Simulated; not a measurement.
# CoH3, mode at Γ of 352.3i cm⁻¹, pattern of space group no. 99: energy from the parent against largest atomic shift, fitted and tested on a withheld row

System: CoH3, mode at Γ of 352.3i cm⁻¹, pattern of space group no. 99, 1 Co and 3 H in the cell. Cell as run: a = 2.612, b = 2.612, c = 2.612 Å, angles 90.0, 90.0, 90.0°, 4 atoms. From the study “CoH3 (Pm-3m): a soft mode frozen in”.

Method: DFT PBE, scalar-relativistic, plane waves, norm-conserving pseudopotentials. Settings shared by all rows: cutoff 1306.15 eV, 16×16×16 k-mesh, Methfessel-Paxton occupations, smearing width 0.2 eV. Of the 3 patterns followed to their end from this parent, this one ends 1.11 meV/atom above the lowest, Amm2. Another end point lies within 1 meV/atom; how such a difference moves with mesh and cutoff was not tested. Each path keeps the symmetry of its pattern, so a lower phase may lie along a pattern not tried. The phonon runs are without spin polarisation, although Co often carries a moment.

Computed values, one withheld:

```
largest atomic shift (Å)  energy from the parent (meV/atom)
                       0                               0.00
                    0.04                              -0.21
                    0.08                              -0.75
                    0.14                              -1.59
                    0.22                                  ?
                    0.32                              11.54
```

**Question.** What energy from the parent should the row at largest atomic shift = 0.22 Å hold? Fit a suitable law to the other rows.

**Law.** Measured from the parent, where it is zero, the energy is expanded in even powers of the amplitude, as for a mode whose two signs are alike. In symbols, E = c2 u² + c4 u⁴ + c6 u⁶, with energy from the parent in meV/atom.

**Fit.** Least squares on 4 rows gives c2 = -135.261, c4 = 2842.91 and c6 = -4115.82.

```
largest atomic shift (Å)  computed     fit  computed − fit
                    0.04     -0.21  -0.209          -0.001
                    0.08     -0.75  -0.750           0.000
                    0.14     -1.59  -1.590           0.000
                    0.32     11.54  11.540           0.000
```

The quadratic term is negative, so the parent is unstable along this mode; the fit's minimum lies at u = 0.159 Å, 1.67 meV/atom down.

**Prediction.** At largest atomic shift = 0.22 Å the law predicts -0.354 meV/atom. The computed value is -0.38 meV/atom, 0.026 below the prediction. The row lies between fitted rows, so this is an interpolation.

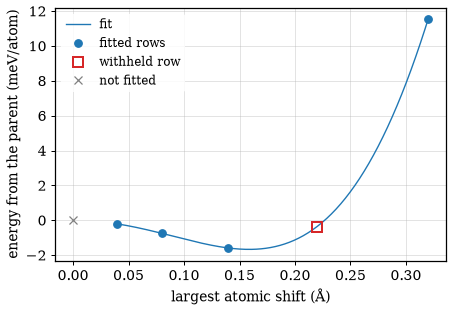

The rows, the fitted law and the withheld row.

Wall times in the study that this comes from, which may hold more runs than are used here (PBE, CoH3, 4 atoms, cutoff 1306.1 eV), all on 4 threads of Arm Neoverse V1, shared host:

| run | k-mesh | runs | wall time |
| --- | --- | --- | --- |
| SCF | 8×8×8 | 1 | 0.61 s |
| cell relaxation | 16×16×16 | 2 | 7.9 to 11 s each |
| DFPT phonons | 16×16×16 | 1 | 59 s |
| SCF | 16×16×16 | 7 | 2.5 to 16 s each |

[Logs are printed without paths, hosts, clocks, repeated set-up lines and the standing remarks that a program may print on its own settings, such as how far it seeks lower states.]

[Hosts, paths, dates, database ids (printed as entryN), source tags and the programs' standing remarks are cut or masked in the printed files.]
